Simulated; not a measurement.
**BH3Cl (doublet): one geometry, many settings at distance B1–H4 along a hydrogen transfer = 1.932 Å**

Aim: run BH3Cl (doublet) at one geometry under a spread of methods and options, and see what each costs and gives.

The runs use an electronic-structure code, Gaussian basis; the settings change from run to run.

7 further runs of the same task are left out: 1 for a known fault of the program, 6 that didn't finish.

## 1. The system

The geometry derives from fragments relaxed apart (PBE0/def2-TZVP) and kept rigid, so it is no stationary point. A hydrogen atom is moved between rigid fragments.

5 atoms, charge 0, spin multiplicity 2.

Atoms are counted from 1 here; the program's logs count them from 0.

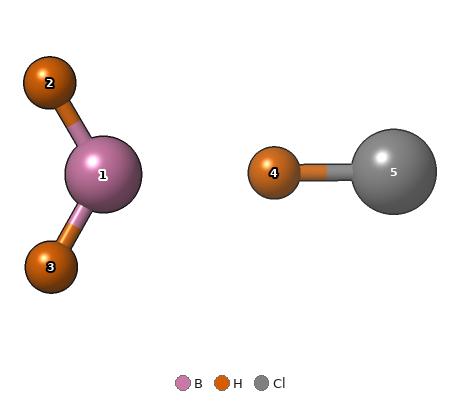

The structure; boron pink, hydrogen orange, chlorine grey; atoms are numbered from 1 in the order of the file.

## 2. CCSDT on UHF/STO-3G

Input file in.yaml:

```yaml
crystal:
  periodic: [false, false, false]
  atoms:
    - {symbol: B, position_ang: [-2.375864, 0.000000, 0.000000]}
    - {symbol: H, position_ang: [-2.972597, 1.033571, 0.000000]}
    - {symbol: H, position_ang: [-2.972597, -1.033571, 0.000000]}
    - {symbol: H, position_ang: [-0.443864, 0.000000, 0.000000]}
    - {symbol: Cl, position_ang: [0.906136, 0.000000, 0.000000]}
basis:
  gaussian: {orbitals: STO-3G}
magnetization: {spin_polarized: true, initial_magnetization: 1}
correlation: {method: ccsdt, electrons: all, diis_vectors: 4}
scf: {lower_state_search: full}
output: {forces: true}
```

Started as:

```console
> dft run in.yaml --threads 1 --pin off --events-out ev --progress --plain --max-ram 2393MiB
```

The log of the run:

```text
Functional definition: HF
  name "HF"
  cite "Fock, Z. Phys. 61, 126 (1930) doi:10.1007/BF01340294"
  parent pbe
  exchange = exact_x
  correlation = 0
263 factors; integrals over basis functions are off by at most 2.7e-8 eV
mean field evaluation 1: about -13074.4451 eV, gradient 1.2e1 eV
mean field evaluation 2: about -13074.4608 eV, gradient 1.2e1 eV
mean field evaluation 4: about -13076.3420 eV, gradient 1.3e0 eV
mean field evaluation 8: about -13076.3768 eV, gradient 4.2e-2 eV
mean field evaluation 16: about -13076.3598 eV, gradient 4.3e-1 eV
mean field evaluation 32: about -13076.3769 eV, gradient 1.1e-6 eV
mean field evaluation 64: about -13073.9124 eV, gradient 1.6e-2 eV
mean field -13076.37685204 eV, -480.5479858261 hartree, gradient 1.1e-6 eV, S^2 0.757517; 3 other end points of the search recorded, 0 dependent functions left out
determinant -13076.37685204 eV, -480.5479858261 hartree, with singles and doubles -13077.98734267 eV, -480.6071702651 hartree
determinant -13073.91242404 eV, -480.4574197672 hartree, with singles and doubles -13075.78232685 eV, -480.5261374280 hartree
reference -13076.37685204 eV, -480.5479858261 hartree; 13, 12 occupied and 4, 5 virtual orbitals, 263 factors
second order -1.07343256 eV of doubles, -0.00000000 eV of singles
cycle   1  -1.40636841 eV  change   -3.3e-1 eV  update   4.8e-2
cycle   2  -1.60921264 eV  change   -2.0e-1 eV  update   2.1e-2
cycle   3  -1.62178052 eV  change   -1.3e-2 eV  update   5.7e-3
cycle   4  -1.62389909 eV  change   -2.1e-3 eV  update   1.7e-3
cycle   5  -1.62413792 eV  change   -2.4e-4 eV  update   8.6e-4
cycle   6  -1.62402654 eV  change    1.1e-4 eV  update   4.4e-4
cycle   7  -1.62399311 eV  change    3.3e-5 eV  update   2.3e-4
cycle   8  -1.62398397 eV  change    9.1e-6 eV  update   1.2e-4
cycle   9  -1.62402006 eV  change   -3.6e-5 eV  update   4.7e-5
cycle  10  -1.62405030 eV  change   -3.0e-5 eV  update   1.9e-5
cycle  11  -1.62406848 eV  change   -1.8e-5 eV  update   1.0e-5
cycle  12  -1.62407736 eV  change   -8.9e-6 eV  update   5.6e-6
cycle  13  -1.62408106 eV  change   -3.7e-6 eV  update   3.2e-6
cycle  14  -1.62408225 eV  change   -1.2e-6 eV  update   1.8e-6
cycle  15  -1.62408244 eV  change   -1.9e-7 eV  update   9.6e-7
the calculation of the forces begins
Total energy: -13078.00093449 eV, -480.6076697550 hartree
Atom 0 at    -2.375864     0.000000     0.000000 Å, force    -0.566962    -0.000000     0.000000 eV/Å
Atom 1 at    -2.972597     1.033571     0.000000 Å, force     0.339457    -0.004089     0.000000 eV/Å
Atom 2 at    -2.972597    -1.033571     0.000000 Å, force     0.339457     0.004089    -0.000000 eV/Å
Atom 3 at    -0.443864     0.000000     0.000000 Å, force    -0.904863    -0.000000    -0.000000 eV/Å
Atom 4 at     0.906136     0.000000     0.000000 Å, force     0.792912    -0.000000     0.000000 eV/Å
Dipole moment:    -0.474421     0.000000    -0.000000 e Å
```

Wall time 3.2 s (1 thread of Arm Neoverse V2, shared host).

From the report: ⟨S²⟩ of the determinant 0.758 (pure doublet: 0.75); correlation -1.6241 eV; T1 0.004; largest double amplitude 0.08.

## 3. CCSDT on ROHF/6-31G*

Edit in.yaml of step 2 so:

```diff
@@ -9,6 +9,4 @@
 basis:
-  gaussian: {orbitals: STO-3G}
-magnetization: {spin_polarized: true, initial_magnetization: 1}
-correlation: {method: ccsdt, electrons: all, diis_vectors: 4}
-scf: {lower_state_search: full}
-output: {forces: true}
+  gaussian: {orbitals: "6-31G*"}
+magnetization: {spin_polarized: false, initial_magnetization: 1}
+correlation: {method: ccsdt, electrons: outside_noble_gas}
```

Launched as before.

The log of the run:

```text
Functional definition: HF
  name "HF"
  cite "Fock, Z. Phys. 61, 126 (1930) doi:10.1007/BF01340294"
  parent pbe
  exchange = exact_x
  correlation = 0
687 factors; integrals over basis functions are off by at most 1.8e-7 eV
mean field evaluation 1: about -13217.9620 eV, gradient 1.5e1 eV
mean field evaluation 2: about -13217.9786 eV, gradient 1.5e1 eV
mean field evaluation 4: about -13219.3183 eV, gradient 1.7e0 eV
mean field evaluation 8: about -13219.3462 eV, gradient 9.8e-2 eV
mean field evaluation 16: about -13219.1448 eV, gradient 5.7e0 eV
mean field evaluation 32: about -13217.2188 eV, gradient 5.5e-4 eV
mean field -13219.34625900 eV, -485.8020146237 hartree, gradient 2.7e-6 eV, S^2 0.750000; 1 other end points of the search recorded, 0 dependent functions left out
determinant -13219.34625900 eV, -485.8020146237 hartree, with singles and doubles -13225.52473920 eV, -486.0290695829 hartree
determinant -13217.21884878 eV, -485.7238337400 hartree, with singles and doubles -13223.72078245 eV, -485.9627753951 hartree
6 core orbitals not correlated: weight in the atoms' cores, before any rotation towards them, 1.000 or more for the frozen orbitals, at most 0.000 for the correlated occupied ones
reference -13219.34625900 eV, -485.8020146237 hartree; 7, 6 occupied and 27, 28 virtual orbitals, 687 factors
second order -5.26119605 eV of doubles, -0.02968902 eV of singles
cycle   1  -5.94528523 eV  change   -6.5e-1 eV  update   6.0e-2
cycle   2  -6.27195619 eV  change   -3.3e-1 eV  update   2.4e-2
cycle   3  -6.30481409 eV  change   -3.3e-2 eV  update   9.5e-3
cycle   4  -6.30509310 eV  change   -2.8e-4 eV  update   4.6e-3
cycle   5  -6.30630638 eV  change   -1.2e-3 eV  update   2.3e-3
cycle   6  -6.30649037 eV  change   -1.8e-4 eV  update   1.0e-3
cycle   7  -6.30635985 eV  change    1.3e-4 eV  update   5.0e-4
cycle   8  -6.30647262 eV  change   -1.1e-4 eV  update   2.3e-4
cycle   9  -6.30657533 eV  change   -1.0e-4 eV  update   1.2e-4
cycle  10  -6.30652743 eV  change    4.8e-5 eV  update   4.6e-5
cycle  11  -6.30650797 eV  change    1.9e-5 eV  update   2.0e-5
cycle  12  -6.30651492 eV  change   -7.0e-6 eV  update   9.6e-6
cycle  13  -6.30651531 eV  change   -3.9e-7 eV  update   4.1e-6
cycle  14  -6.30651774 eV  change   -2.4e-6 eV  update   2.0e-6
cycle  15  -6.30651887 eV  change   -1.1e-6 eV  update   9.4e-7
Total energy: -13225.65277788 eV, -486.0337749175 hartree
```

It took 8 s on 1 thread of Arm Neoverse V2, shared host.

From the report: correlation -6.3065 eV; T1 0.013; largest double amplitude 0.06.

## 4. BCCD on ROHF/cc-pVDZ

Edit in.yaml of step 3 so:

```diff
@@ -9,4 +9,6 @@
 basis:
-  gaussian: {orbitals: "6-31G*"}
+  gaussian: {orbitals: cc-pVDZ}
 magnetization: {spin_polarized: false, initial_magnetization: 1}
-correlation: {method: ccsdt, electrons: outside_noble_gas}
+correlation: {method: bccd, electrons: valence}
+accuracy: high
+output: {forces: true}
```

Same command.

The log of the run:

```text
Functional definition: HF
  name "HF"
  cite "Fock, Z. Phys. 61, 126 (1930) doi:10.1007/BF01340294"
  parent pbe
  exchange = exact_x
  correlation = 0
981 factors; integrals over basis functions are off by at most 3.9e-9 eV
mean field evaluation 1: about -13218.9180 eV, gradient 1.4e1 eV
mean field evaluation 2: about -13218.9354 eV, gradient 1.4e1 eV
mean field evaluation 4: about -13220.1862 eV, gradient 1.6e0 eV
mean field evaluation 8: about -13220.2154 eV, gradient 8.3e-2 eV
mean field evaluation 16: about -13220.2154 eV, gradient 1.1e-8 eV
mean field evaluation 32: about -13218.1478 eV, gradient 2.7e-3 eV
mean field -13220.21544922 eV, -485.8339567749 hartree, gradient 1.1e-8 eV, S^2 0.750000; 1 other end points of the search recorded, 0 dependent functions left out
determinant -13220.21544922 eV, -485.8339567749 hartree, with singles and doubles -13227.19339977 eV, -486.0903917279 hartree
determinant -13218.14781673 eV, -485.7579726823 hartree, with singles and doubles -13225.38503544 eV, -486.0239355643 hartree
6 core orbitals not correlated: weight in the atoms' cores, before any rotation towards them, 1.000 or more for the frozen orbitals, at most 0.000 for the correlated occupied ones
reference -13220.21544922 eV, -485.8339567749 hartree; 7, 6 occupied and 34, 35 virtual orbitals, 981 factors
second order -5.97498820 eV of doubles, -0.03265252 eV of singles
cycle   1  -6.97762643 eV  change    3.2e-4 eV  update   3.3e-3
cycle   2  -6.97662002 eV  change    1.0e-3 eV  update   1.3e-3
cycle   3  -6.97610095 eV  change    5.2e-4 eV  update   7.2e-4
cycle   4  -6.97609999 eV  change    9.6e-7 eV  update   2.4e-4
cycle   5  -6.97617184 eV  change   -7.2e-5 eV  update   7.9e-5
cycle   6  -6.97619020 eV  change   -1.8e-5 eV  update   3.5e-5
cycle   7  -6.97619041 eV  change   -2.1e-7 eV  update   1.5e-5
cycle   8  -6.97619152 eV  change   -1.1e-6 eV  update   5.0e-6
cycle   9  -6.97619159 eV  change   -6.7e-8 eV  update   1.7e-6
cycle  10  -6.97619150 eV  change    8.7e-8 eV  update   5.4e-7
cycle  11  -6.97619159 eV  change   -8.9e-8 eV  update   2.0e-7
cycle  12  -6.97619161 eV  change   -1.8e-8 eV  update   7.2e-8
cycle  13  -6.97619158 eV  change    2.2e-8 eV  update   2.8e-8
cycle  14  -6.97619160 eV  change   -1.8e-8 eV  update   1.7e-8
cycle  15  -6.97619160 eV  change    2.0e-9 eV  update   6.0e-8
cycle  16  -6.97619158 eV  change    1.6e-8 eV  update   1.8e-8
cycle  17  -6.97619158 eV  change    2.2e-9 eV  update   4.5e-9
cycle  18  -6.97619158 eV  change   5.6e-10 eV  update   1.5e-9
the calculation of the forces begins
Total energy: -13227.19164080 eV, -486.0903270869 hartree
Atom 0 at    -2.375864     0.000000     0.000000 Å, force    -0.562153    -0.000000    -0.000000 eV/Å
Atom 1 at    -2.972597     1.033571     0.000000 Å, force     0.222200     0.526799     0.000000 eV/Å
Atom 2 at    -2.972597    -1.033571     0.000000 Å, force     0.222200    -0.526799     0.000000 eV/Å
Atom 3 at    -0.443864     0.000000     0.000000 Å, force     0.619668     0.000000    -0.000000 eV/Å
Atom 4 at     0.906136     0.000000     0.000000 Å, force    -0.501914    -0.000000     0.000000 eV/Å
Dipole moment:    -0.531268     0.000000     0.000000 e Å
```

It took 13 s on 1 thread of Arm Neoverse V2, shared host; peak memory 0.32 GiB.

From the report: correlation -6.9762 eV; largest double amplitude 0.05.

## 5. CCSD(T) on UHF/6-31++G**

Edit in.yaml of step 4 so:

```diff
@@ -9,6 +9,4 @@
 basis:
-  gaussian: {orbitals: cc-pVDZ}
-magnetization: {spin_polarized: false, initial_magnetization: 1}
-correlation: {method: bccd, electrons: valence}
-accuracy: high
-output: {forces: true}
+  gaussian: {orbitals: "6-31++G**"}
+magnetization: {spin_polarized: true, initial_magnetization: 1}
+correlation: {method: ccsd_t, electrons: outside_noble_gas}
```

Same command.

The log of the run:

```text
Functional definition: HF
  name "HF"
  cite "Fock, Z. Phys. 61, 126 (1930) doi:10.1007/BF01340294"
  parent pbe
  exchange = exact_x
  correlation = 0
533 factors; integrals over basis functions are off by at most 1.3e-3 eV
mean field evaluation 1: about -13218.4328 eV, gradient 1.1e1 eV
mean field evaluation 2: about -13218.4481 eV, gradient 1.1e1 eV
mean field evaluation 4: about -13219.6543 eV, gradient 1.6e0 eV
mean field evaluation 8: about -13219.6975 eV, gradient 1.9e-1 eV
mean field evaluation 16: about -13219.4847 eV, gradient 3.9e0 eV
mean field evaluation 32: about -13217.6638 eV, gradient 2.6e-2 eV
mean field -13219.69835570 eV, -485.8149539387 hartree, gradient 3.8e-6 eV, S^2 0.758380; 1 other end points of the search recorded, 0 dependent functions left out
determinant -13219.69835570 eV, -485.8149539387 hartree, with singles and doubles -13226.42332134 eV, -486.0620918675 hartree
determinant -13217.66383660 eV, -485.7401867406 hartree, with singles and doubles -13224.58594054 eV, -485.9945693686 hartree
6 core orbitals not correlated: weight in the atoms' cores, before any rotation towards them, 1.000 or more for the frozen orbitals, at most 0.000 for the correlated occupied ones
reference -13219.69835570 eV, -485.8149539387 hartree; 7, 6 occupied and 47, 48 virtual orbitals, 533 factors
second order -5.79772888 eV of doubles, -0.00000000 eV of singles
cycle   1  -6.69972693 eV  change   -1.9e-1 eV  update   1.9e-2
cycle   2  -6.70999448 eV  change   -1.0e-2 eV  update   5.4e-3
cycle   3  -6.71317746 eV  change   -3.2e-3 eV  update   2.3e-3
cycle   4  -6.71388715 eV  change   -7.1e-4 eV  update   6.2e-4
cycle   5  -6.71395607 eV  change   -6.9e-5 eV  update   2.4e-4
cycle   6  -6.71401702 eV  change   -6.1e-5 eV  update   9.3e-5
cycle   7  -6.71404254 eV  change   -2.6e-5 eV  update   3.4e-5
cycle   8  -6.71404997 eV  change   -7.4e-6 eV  update   1.3e-5
perturbative correction -0.12700873 eV, -0.0046674848 hartree
Total energy: -13226.53941440 eV, -486.0663582089 hartree
```

It took 2.3 s on 1 thread of Arm Neoverse V2, shared host.

From the report: ⟨S²⟩ of the determinant 0.758 (pure doublet: 0.75); correlation -6.8411 eV; T1 0.009; largest double amplitude 0.04.

(Continued in part 2 of 2.)
